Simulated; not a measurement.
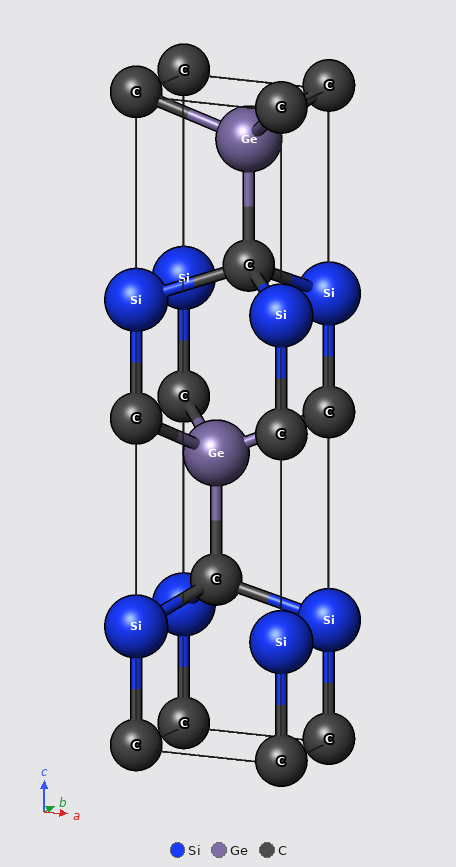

View slightly off an axis, drawn as a ball-and-stick model. One conventional unit cell is framed, with atoms on its boundary repeated. Cell: a = 3.17 Å, b = 3.17 Å, c = 10.39 Å, α = 90.00°, β = 90.00°, γ = 120.00°.

The model was built from a structure type filled with these elements by a generator (whether the compound takes this form wasn't checked). Earlier steps of the study may have refined or changed the cell and positions. It was run through an electronic-structure code as a DFT input.

Question: What is this?

Answer: The solid is SiGeC2. It is primitive hexagonal, space group P6_3mc (No. 186). In the cell are 2 Si, 2 Ge, 4 C, which makes 2 formula units. Around each Si lie four C in a tetrahedral arrangement at about 1.9 Å. Each Ge is bonded to four C in a tetrahedral arrangement at about 2.0 Å. C takes two kinds of site: 2b with three Si and one Ge in a tetrahedral arrangement (about 1.9 Å to Si, 2.0 Å to Ge); 2a with three Ge and one Si in a tetrahedral arrangement (about 2.0 Å to Ge, 1.9 Å to Si). The bonds build a three-dimensional framework.

Level of theory: DFT PBE, scalar-relativistic, plane waves, PAW. Settings were plane-wave cutoff 420 eV, a 12×12×4 sampling of the Brillouin zone, Gaussian smearing of 0.02 eV, no spin polarisation.

Question: What is the band gap, if any?

Answer: A semiconductor at this level, with a gap of 2.31 eV, indirect.

Question: Give the Bader charge of each element.

Answer: Si +2.72 e; Ge +1.44 e; C -2.37 to -1.79 e.

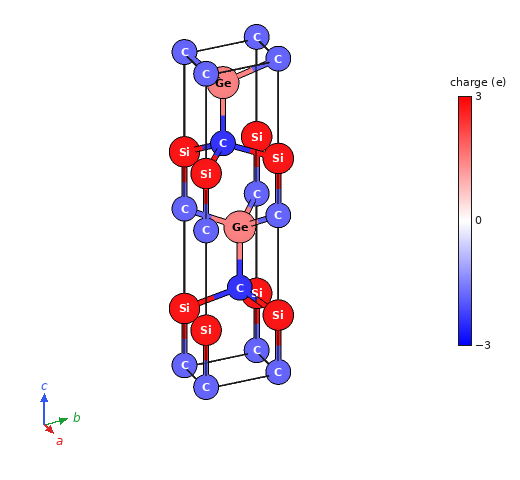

The atoms coloured by those charges. The run's cell of 8 atoms is drawn.

Question: Has the structure come to rest?

Answer: Yes. All forces vanish to within 0.01 eV/Å. The pressure is 0.0 GPa, close to zero.

The PBE single point behind this (8 atoms in its input) took 3.3 min of wall time on one thread of Arm Neoverse V1, with a peak memory of 0.6 GiB. Command: `dft run input.yaml --threads 1 --pin off --max-ram 2560MiB --backend cpu --events-out ev --progress --plain --runs-dir out`. The host was shared, so the time is rough. The program was a development build.
